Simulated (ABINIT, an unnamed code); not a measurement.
# LiBr (Fm-3m): a worked LO-TO splitting

Aim: work out the LO frequency and the static dielectric constant of LiBr (Fm-3m) from one linear-response run, then check them.

Program: ABINIT 10.8.3. Level of theory: DFT LDA, scalar-relativistic, plane waves, PseudoDojo norm-conserving pseudopotentials. Results are calculated unless marked as measured.

### 1. The relaxed structure

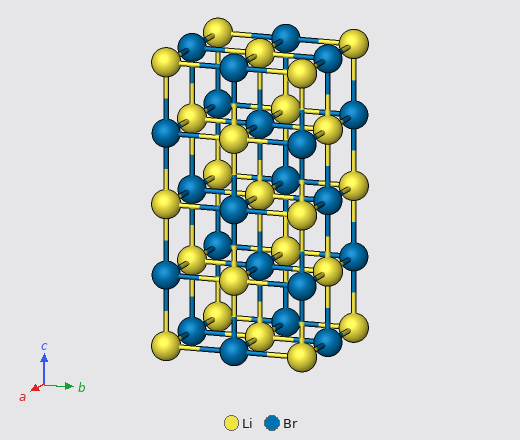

The starting structure, seen slightly off an axis (lithium yellow, bromine blue). 1×1×2 cells are drawn. This picture shows the conventional cell, with its axes. Some periodic images of atoms are drawn too.

Coordinates:

```xyz
2
Lattice="0.0000 2.6548 2.6548 2.6548 0.0000 2.6548 2.6548 2.6548 0.0000" Properties=species:S:1:pos:R:3 pbc="T T T"
Li    0.0000    0.0000    0.0000
Br    2.6548    2.6548    2.6548
```

This is the cell after its relaxation at this level of theory, not the database cell from which that began.

### 2. What the response run gave

A linear-response run on the relaxed cell, with the response to an electric field; only its zone-centre results are used. Cutoff 33 Ha, k mesh 6×6×6 with shifts.

Numbers of over 12 decimals in the logs are rounded to 6 here.

The program printed:

```text
[banners, grids, parts of the stress and lines that vanish by symmetry left out]
- input  file    -> dfpt_gamma.abi
- output file    -> dfpt_gamma.abo
- root for input  files -> dfpt_gammai
[...]
DATASET    1 : space group Fm -3 m (#225); Bravais cF (face-center cubic)
[...]
nfft =       64000          nkpt =         432
[...]
DATASET    2 : space group Fm -3 m (#225); Bravais cF (face-center cubic)
[...]
nfft =       64000          nkpt =         432
[...]
DATASET    3 : space group Fm -3 m (#225); Bravais cF (face-center cubic)
[...]
mpw =        2303          nfft =       64000          nkpt =         432
[...]
== DATASET  1 ==================================================================
[...]
cutoff_energies: {ecut:  33.0, pawecutdg:  -1.0, }
[...]
- 35.00000   7.00000  180309                  znucl, zion, pspdat
[...]
Perturbation : derivative vs k along direction   1
[...]
-ETOT  1  -12.422015014330     -1.242E+01 6.970E-02 0.000E+00
 ETOT  2  -12.426487611591     -4.473E-03 4.655E-05 0.000E+00
 ETOT  3  -12.426490442571     -2.831E-06 9.340E-08 0.000E+00
 ETOT  4  -12.426490444178     -1.607E-09 1.784E-10 0.000E+00
 ETOT  5  -12.426490444180     -1.805E-12 6.010E-13 0.000E+00
[...]
At SCF step    8   max residual=  9.98E-21 < tolwfr=  1.00E-20 =>converged.
[...]
Perturbation : derivative vs k along direction   2
[...]
-ETOT  1  -12.422015014147     -1.242E+01 6.970E-02 0.000E+00
[...]
At SCF step    8   max residual=  9.98E-21 < tolwfr=  1.00E-20 =>converged.
[...]
Perturbation : derivative vs k along direction   3
[...]
-ETOT  1  -12.422015013963     -1.242E+01 6.970E-02 0.000E+00
[...]
At SCF step    8   max residual=  9.98E-21 < tolwfr=  1.00E-20 =>converged.
[...]
1        1       1.6240353455    0.0000000000
     1        2       0.8120176727    0.0000000000
     1        3       0.8120176727    0.0000000000
     2        1       0.8120176727    0.0000000000
     2        2       1.6240353455   -0.0000000000
     2        3       0.8120176727   -0.0000000000
     3        1       0.8120176727    0.0000000000
     3        2       0.8120176727   -0.0000000000
     3        3       1.6240353455    0.0000000000
[...]
== DATASET  2 ==================================================================
[...]
cutoff_energies: {ecut:  33.0, pawecutdg:  -1.0, }
[...]
Perturbation : displacement of atom   1   along direction   1
[...]
1    4   1    4         3.6919793966        -0.0000000000
   1    4   2    4        -0.0000000000        -0.0000000000
   1    4   3    4        -0.0000000000        -0.0000000000
   2    4   1    4        -0.0000000000        -0.0000000000
   2    4   2    4         3.6919793966        -0.0000000000
   2    4   3    4        -0.0000000000        -0.0000000000
   3    4   1    4        -0.0000000000        -0.0000000000
   3    4   2    4        -0.0000000000        -0.0000000000
   3    4   3    4         3.6919793966        -0.0000000000
  Effective charges, in cartesian coordinates,
[...]
1    1   1    4         1.2141697813         0.0000000000
   2    1   1    4         0.0000000000         0.0000000000
   3    1   1    4        -0.0000000000         0.0000000000
   1    2   1    4        -1.2136301828         0.0000000000
   2    2   1    4        -0.0000000000         0.0000000000
[...]
Effective charges, in cartesian coordinates,
[...]
2    4   1    2        -0.0000000000         0.0000000000
   3    4   1    2         0.0000000000         0.0000000000
   1    4   2    2        -0.0000000000         0.0000000000
   2    4   2    2        -1.2136302001         0.0000000000
   3    4   2    2         0.0000000000         0.0000000000
   1    4   3    2         0.0000000000         0.0000000000
   2    4   3    2         0.0000000000         0.0000000000
   3    4   3    2        -1.2136302001         0.0000000000
  Phonon wavevector (reduced coordinates) :  0.00000  0.00000  0.00000
 Phonon energies in Hartree :
[...]
Phonon frequencies in cm-1    :
-  1.334187E-01  1.334190E-01  1.334200E-01  1.963204E+02  1.963204E+02
-  1.963204E+02
  Phonon at Gamma, with non-analyticity in the
[...]
Phonon energies in Hartree :
[...]
Phonon frequencies in cm-1    :
-  1.334187E-01  1.334190E-01  1.348247E-01  1.963204E+02  1.963204E+02
-  3.474921E+02
  Phonon at Gamma, with non-analyticity in the
[...]
Phonon energies in Hartree :
[...]
Phonon frequencies in cm-1    :
-  1.334187E-01  1.334200E-01  1.348237E-01  1.963204E+02  1.963204E+02
-  3.474921E+02
  Phonon at Gamma, with non-analyticity in the
[...]
Phonon energies in Hartree :
[...]
Phonon frequencies in cm-1    :
-  1.334190E-01  1.334200E-01  1.348234E-01  1.963204E+02  1.963204E+02
-  3.474921E+02
[...]
== DATASET  3 ==================================================================
[...]
cutoff_energies: {ecut:  33.0, pawecutdg:  -1.0, }
[...]
1          1       -0.000000000       -0.000000000       -0.000000000
[...]
1          2       -0.000000000       -0.000000000       -0.000000000
[...]
1          3       -0.000000000       -0.000000000       -0.000000000
[...]
2          1       -0.000000000       -0.000000000       -0.000000000
[...]
2          2       -0.000000000       -0.000000000       -0.000000000
[...]
2          3       -0.000000000       -0.000000000       -0.000000000
[...]
strten2     0.0000000000E+00  0.0000000000E+00  0.0000000000E+00
           strten3     0.0000000000E+00  0.0000000000E+00  0.0000000000E+00
================================================================================
```

| quantity | value |
| --- | --- |
| cell volume Ω (Å³) | 37.422 |
| mass of Li (u) | 6.940 |
| mass of Br (u) | 79.904 |
| Born charge of Li, raw (e) | 1.214 |
| Born charge of Br, raw (e) | -1.214 |
| ε∞ | 3.692 |
| ω(TO) after the sum rule (cm⁻¹) | 196.3 |

### 3. The calculation

The charges must sum to zero over the cell; taking off their mean, 0.000 e, leaves Z* = 1.214 e on Li. In the polar mode Li moves against Br, so the reduced mass is μ = 6.94 × 79.90 / 86.84 = 6.385 u.

A longitudinal wave builds up a field that adds to the restoring force: ω(LO)² = ω(TO)² + 4π Z*² / (μ Ω ε∞), in Hartree atomic units. With μ = 11640 electron masses and Ω = 252.54 bohr³ the second term is 1.7063e-06 Ha², or 82189 cm⁻² (1 Ha = 219474.6 cm⁻¹).

So ω(LO) = √(38542 + 82189) = 347.5 cm⁻¹, and by the Lyddane-Sachs-Teller relation ε₀ = ε∞ (ω(LO)/ω(TO))² = 11.57.

### 4. Check against the program

The analysis program adds the same non-analytic term to the full matrix.

The program printed:

```text
[banners, grids, parts of the stress and lines that vanish by symmetry left out]
-outvars_anaddb: echo values of input variables ----------------------

 Flags :
[...]
Dielectric Tensor and Effective Charges
[...]
Effective charge tensors after
[...]
1          1       -0.000000000       -0.000000000       -0.000000000
[...]
1          2       -0.000000000       -0.000000000       -0.000000000
[...]
1          3       -0.000000000       -0.000000000       -0.000000000
[...]
2          1       -0.000000000       -0.000000000       -0.000000000
[...]
2          2       -0.000000000       -0.000000000       -0.000000000
[...]
2          3       -0.000000000       -0.000000000       -0.000000000
[...]
Phonon wavevector (reduced coordinates) :  0.00000  0.00000  0.00000
 Phonon energies in Hartree :
[...]
Phonon energies in meV     :
-  0.000000E+00  0.000000E+00  0.000000E+00  2.434059E+01  2.434059E+01
-  2.434059E+01
 Phonon frequencies in cm-1    :
-  0.000000E+00  0.000000E+00  0.000000E+00  1.963201E+02  1.963201E+02
-  1.963201E+02
 Phonon frequencies in Thz     :
-  0.000000E+00  0.000000E+00  0.000000E+00  5.885527E+00  5.885527E+00
-  5.885527E+00
 Phonon energies in Kelvin  :
-  0.000000E+00  0.000000E+00  0.000000E+00  2.824608E+02  2.824608E+02
-  2.824608E+02
[...]
-  1  0.00000000E+00  0.00000000E+00 -2.51332131E-03
-     0.00000000E+00  0.00000000E+00  0.00000000E+00
-  2  0.00000000E+00  0.00000000E+00 -2.51331833E-03
-     0.00000000E+00  0.00000000E+00  0.00000000E+00
[...]
-  1  0.00000000E+00  2.51332131E-03  0.00000000E+00
-     0.00000000E+00  0.00000000E+00  0.00000000E+00
-  2  0.00000000E+00  2.51331833E-03  0.00000000E+00
-     0.00000000E+00  0.00000000E+00  0.00000000E+00
[...]
-  1  2.51332131E-03  0.00000000E+00  0.00000000E+00
-     0.00000000E+00  0.00000000E+00  0.00000000E+00
-  2  2.51331833E-03  0.00000000E+00  0.00000000E+00
-     0.00000000E+00  0.00000000E+00  0.00000000E+00
[...]
-  1  4.07734872E-07 -1.13291853E-06 -8.52748044E-03
-     0.00000000E+00  0.00000000E+00  0.00000000E+00
-  2  0.00000000E+00  0.00000000E+00  7.40755307E-04
-     0.00000000E+00  0.00000000E+00  0.00000000E+00
[...]
-  1  1.13223642E-07  8.52748045E-03 -1.13291312E-06
-     0.00000000E+00  0.00000000E+00  0.00000000E+00
-  2  0.00000000E+00 -7.40755308E-04  0.00000000E+00
-     0.00000000E+00  0.00000000E+00  0.00000000E+00
[...]
-  1  8.52748051E-03 -1.13169471E-07  4.07749911E-07
-     0.00000000E+00  0.00000000E+00  0.00000000E+00
-  2 -7.40755314E-04  0.00000000E+00  0.00000000E+00
[...]
-  4.307802E+01
 Phonon frequencies in cm-1    :
-  0.000000E+00  0.000000E+00  0.000000E+00  1.963201E+02  1.963201E+02
-  3.474477E+02
 Phonon frequencies in Thz     :
-  0.000000E+00  0.000000E+00  0.000000E+00  5.885527E+00  5.885527E+00
-  1.041622E+01
 Phonon energies in Kelvin  :
-  0.000000E+00  0.000000E+00  0.000000E+00  2.824608E+02  2.824608E+02
-  4.998997E+02
[...]
-  1  0.00000000E+00  0.00000000E+00 -2.51332131E-03
[...]
-  2  0.00000000E+00  0.00000000E+00 -2.51331833E-03
[...]
Phonon at Gamma, with non-analyticity in the
[...]
Phonon energies in Hartree :
[...]
Phonon energies in meV     :
-  0.000000E+00  0.000000E+00  0.000000E+00  2.434059E+01  2.434059E+01
-  4.307802E+01
 Phonon frequencies in cm-1    :
-  0.000000E+00  0.000000E+00  0.000000E+00  1.963201E+02  1.963201E+02
-  3.474477E+02
 Phonon frequencies in Thz     :
-  0.000000E+00  0.000000E+00  0.000000E+00  5.885527E+00  5.885527E+00
-  1.041622E+01
 Phonon energies in Kelvin  :
-  0.000000E+00  0.000000E+00  0.000000E+00  2.824608E+02  2.824608E+02
-  4.998997E+02
[...]
Phonon at Gamma, with non-analyticity in the
[...]
Phonon energies in Hartree :
[...]
Phonon energies in meV     :
-  0.000000E+00  0.000000E+00  0.000000E+00  2.434059E+01  2.434059E+01
-  4.307802E+01
 Phonon frequencies in cm-1    :
-  0.000000E+00  0.000000E+00  0.000000E+00  1.963201E+02  1.963201E+02
-  3.474477E+02
 Phonon frequencies in Thz     :
-  0.000000E+00  0.000000E+00  0.000000E+00  5.885527E+00  5.885527E+00
-  1.041622E+01
 Phonon energies in Kelvin  :
-  0.000000E+00  0.000000E+00  0.000000E+00  2.824608E+02  2.824608E+02
-  4.998997E+02
[...]
-  1  8.78688907E-06 -2.51317313E-03 -2.57769577E-05
[...]
-  2  8.78619647E-06 -2.51317083E-03 -2.57776092E-05
[...]
-  1  2.51329716E-03  8.71941741E-06  6.49742189E-06
[...]
-  2  2.51329485E-03  8.72008877E-06  6.49809588E-06
[...]
-  1  1.09802818E-03  5.40537191E-03 -6.50340009E-03
[...]
-  2 -9.53822418E-05 -4.69547595E-04  5.64929837E-04
[...]
-  1  6.87553272E-03 -4.38868666E-03 -2.48684606E-03
[...]
-  2 -5.97255823E-04  3.81231356E-04  2.16024467E-04
[...]
-         0.000000000       0.000000000       0.000000000
-         0.000000000       0.000000000       0.000000000
[...]
-         0.000000000       0.000000000       0.000000000
-         0.000000000       0.000000000       0.000000000
-         0.000000000       0.000000000       0.000000000
[...]
-         0.000000000       0.000000000       0.000000000
-         0.000000000       0.000000000       0.000000000
-         0.000000000       0.000000000       0.000000000
[...]
Direction                     Dielectric constant
[...]
0.00000   0.00000   1.00000     11.56401863
   1.00000   1.00000   1.00000     11.56401863
-
```

| quantity | by hand | program |
| --- | --- | --- |
| ω(LO) (cm⁻¹) | 347.5 | 347.4 |
| ε₀ | 11.57 | 11.56 |

### 5. Results

| Quantity | Value |
| --- | --- |
| TO mode | 196.3 cm⁻¹ |
| LO mode | 347.4 cm⁻¹ |
| static dielectric constant | 11.56 |

The LO mode of LiBr (Fm-3m) lies at 347 cm⁻¹, 151 cm⁻¹ above the TO mode; the formula meets the program within 0.1 cm⁻¹, as it must for a cubic crystal with one polar mode. ω(LO)² − ω(TO)² goes with Z*²/ε∞: an error of 5 % in ε∞ would move the LO mode by 5.7 cm⁻¹, and semilocal functionals tend to overestimate ε∞. These are harmonic values at zero temperature, at the volume of this functional, for the structure held cubic; stability elsewhere in the zone is no part of this calculation.

Measured cost of this study's runs, whether or not they are used above (ABINIT, LDA, LiBr, 2 atoms, k-mesh 6×6×6, cutoff 33 Ha), on shared hosts:

| run | hardware | wall time |
| --- | --- | --- |
| single point | 2 MPI ranks of Intel Xeon at 2.70GHz | 9.1 s |
| zone-centre linear response | 2 MPI ranks of Intel Xeon at 2.70GHz | 10 min |
| zone-centre analysis | 1 thread of Intel Xeon at 2.70GHz | 1.5 s |

Each time is that of one step. Some steps read the files of earlier runs, which need not all be listed here.

[Host names and launcher messages were left out of these logs when they were recorded.]

[Logs are printed without paths, hosts, clocks, repeated set-up lines and the standing remarks that a program may print on its own settings, such as how far it seeks lower states.]

[Hosts, paths, dates, database ids (printed as entryN), source tags and the programs' standing remarks are cut or masked in the printed files.]
